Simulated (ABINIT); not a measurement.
# Band structure of AlN

AlN, hexagonal, space group P6₃/mmc (No. 194); a = 3.312 Å and c = 4.188 Å. The plot shows bands taken from an LDA calculation by ABINIT (a plane-wave cutoff of 980 eV). Dots are the computed points. Zero is the top of the valence band.

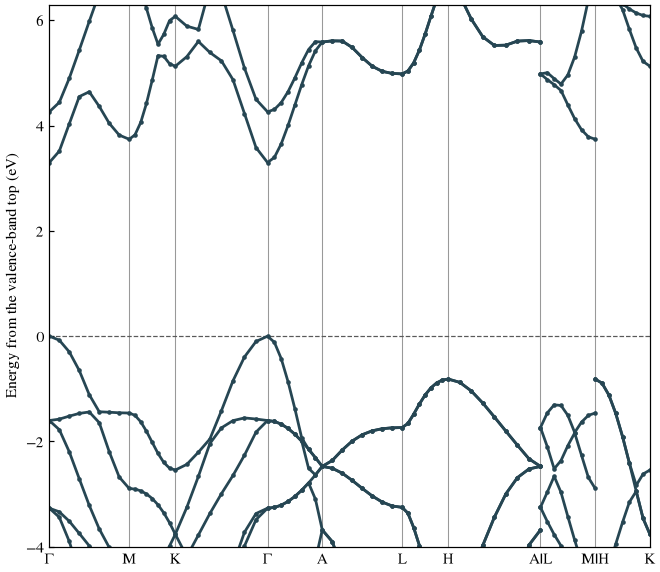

**Where on the path is the highest filled state?** At Γ.

**Where does the lowest empty state lie?** At Γ.

**Is the gap on this path direct, and how large is it?** Direct, 3.30 eV.

Gaps from LDA tend to fall short of measured ones, often by a third or more. AlN normally takes another structure (P6₃mc).

Wall times in the study that this comes from, which may hold more runs than are used here (ABINIT, LDA, AlN, 4 atoms, cutoff 36 Ha), all on 1 thread of Arm Neoverse V2, shared host:

| run | k-mesh | wall time |
| --- | --- | --- |
| SCF | 6×6×6 | 25 s |
| bands | – | 42 s |

Each time is that of one step. Some steps read the files of earlier runs, which need not all be listed here.
